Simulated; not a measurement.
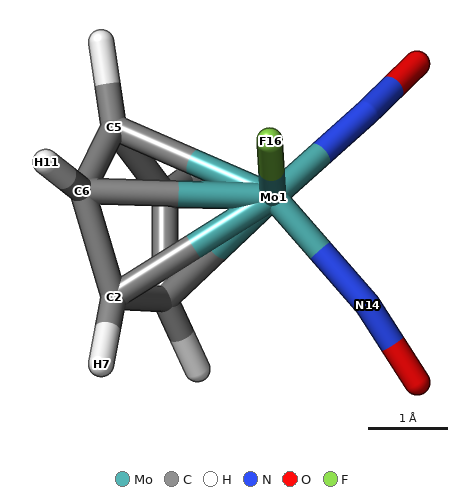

Figure 1. The structure (stick view, seen at a tilt; atoms are numbered from 1 in the order of the input). Sticks mark near contacts. Bond lengths as drawn: C–C 1.43 to 1.44 Å, C–H 1.10 Å, C–Mo 2.33 to 2.43 Å, F–Mo 1.94 Å, Mo–N 1.83 Å and N–O 1.18 Å.

**C5H5FMoN2O2: single-point calculation**

System: C5H5FMoN2O2 (MoCp(NO)2F).
Method: RKS wB97M-V/STO-3G.

Some settings of this run were made unusual or wrong on purpose. The geometry comes from this level: PBE-D4/def2-SVP.

**Input**
```yaml
crystal:
  periodic: [false, false, false]
  atoms:
    - {symbol: Mo, position_ang: [-0.109083, -0.196197, -0.947465]}
    - {symbol: C, position_ang: [-1.286451, 0.082758, 1.118801]}
    - {symbol: C, position_ang: [-0.227346, 1.056482, 1.013366]}
    - {symbol: C, position_ang: [1.016452, 0.356591, 1.016477]}
    - {symbol: C, position_ang: [0.733332, -1.053856, 1.124049]}
    - {symbol: C, position_ang: [-0.682135, -1.206187, 1.191655]}
    - {symbol: H, position_ang: [-2.362036, 0.297085, 1.140482]}
    - {symbol: H, position_ang: [-0.356833, 2.144686, 0.954546]}
    - {symbol: H, position_ang: [2.013868, 0.810843, 0.960379]}
    - {symbol: H, position_ang: [1.474530, -1.862004, 1.150469]}
    - {symbol: H, position_ang: [-1.219894, -2.161934, 1.213799]}
    - {symbol: N, position_ang: [1.465429, -0.090317, -1.871909]}
    - {symbol: O, position_ang: [2.571159, 0.111630, -2.241873]}
    - {symbol: N, position_ang: [-0.824129, 1.206972, -1.877404]}
    - {symbol: O, position_ang: [-1.217650, 2.258558, -2.251092]}
    - {symbol: F, position_ang: [-0.989214, -1.755121, -1.694280]}
basis:
  gaussian: {orbitals: STO-3G, final_grid: {core_spheres: 1, valence_spheres: 1, degree: 5}}
hamiltonian: {xc: {name: wB97M-V}}
scf: {lower_state_search: off}
```

Run as:
```bash
dft run in.yaml --threads 2 --pin off --events-out ev --progress --plain --max-ram 22528MiB --backend cpu
```

**Log**
```
Functional definition: wB97M-V
  name "wB97M-V"
  cite "Mardirossian & Head-Gordon, J. Chem. Phys. 144, 214110 (2016) doi:10.1063/1.4952647"
  cite "Becke, J. Chem. Phys. 107, 8554 (1997) doi:10.1063/1.475007"
  cite "Vydrov & Van Voorhis, J. Chem. Phys. 133, 244103 (2010) doi:10.1063/1.3521275"
  # Of w^i u^j: cxij and so on, Table III.
  parameter omega = 0.3/bohr
  parameter cx = 0.15
  parameter cx01 = 1.007
  parameter cx10 = 0.259
  parameter css00 = 0.443
  parameter css04 = -1.437
  parameter css10 = -4.535
  parameter css20 = -3.390
  parameter css43 = 4.278
  parameter cos00 = 1.000
  parameter cos10 = 1.358
  parameter cos20 = 2.924
  parameter cos21 = -8.812
  parameter cos60 = -1.390
  parameter cos61 = 9.142
  parameter b = 6.0
  parameter c = 0.01
  gx(w, u) = 1 - cx + cx01*u + cx10*w
  gss(w, u) = css00 + css04*u^4 + css10*w + css20*w^2 + css43*w^4*u^3
  gos(w, u) = cos00 + cos10*w + (cos20 + cos21*u)*w^2 + (cos60 + cos61*u)*w^6
  exchange = spin_sum(e_x_unif_sr(omega)*gx(b97_w, b97_u_x)) + cx*exact_x_sr(omega) + exact_x_lr(omega)
  correlation = spin_sum(e_c_pw_mod_same_spin*gss(b97_w, b97_u_same))
      + integral(e_c_pw_mod_opposite_spin*gos(b97_w_opposite, b97_u_opposite)) + vv10(b, c)
these checks for a lower state are left out or cut short: stability, starts, cluster_reference, orbital_swaps, neighbouring_geometries, increment
1134 factors; integrals over basis functions are off by at most 3.3e-4 eV
310 factors; integrals over basis functions are off by at most 9.7e-7 eV
mean field evaluation 1: about -122008.4668 eV, gradient 4.0e1 eV
mean field evaluation 2: about -121988.8295 eV, gradient 1.1e2 eV
mean field evaluation 4: about -122013.7363 eV, gradient 8.2e0 eV
mean field evaluation 8: about -121962.9408 eV, gradient 2.5e1 eV
mean field evaluation 16: about -121964.7151 eV, gradient 1.9e-2 eV
mean field -121964.71507329 eV, -4482.1206082902 hartree, gradient 7.9e-6 eV, S^2 0.000000; 0 other end points of the search recorded, 0 dependent functions left out
reference -121964.71511805 eV, -4482.1206099353 hartree; 58, 58 occupied and 24, 24 virtual orbitals, 1134 factors
Total energy: -121964.71511805 eV, -4482.1206099353 hartree
Checks for a lower state left out: stability, starts, cluster_reference, orbital_swaps, neighbouring_geometries, increment
```

**Outcome**

```json
{"quantity": "outcome", "value": "converged"}
{"quantity": "total energy", "value": "−121964.7151 eV"}
{"quantity": "hardware", "value": "2 CPU threads, shared host"}
{"quantity": "wall time", "value": "13 s (CPU time 22 s)"}
{"quantity": "peak memory", "value": "0.68 GiB"}
```

**What went wrong**

A setting was made wrong on purpose: grid. The run converged all the same; its numbers are those of the faulty input and shouldn't be used.

Hardware used: 2 threads of AMD EPYC 7R13. The machine was shared with other jobs. The program was a development build.
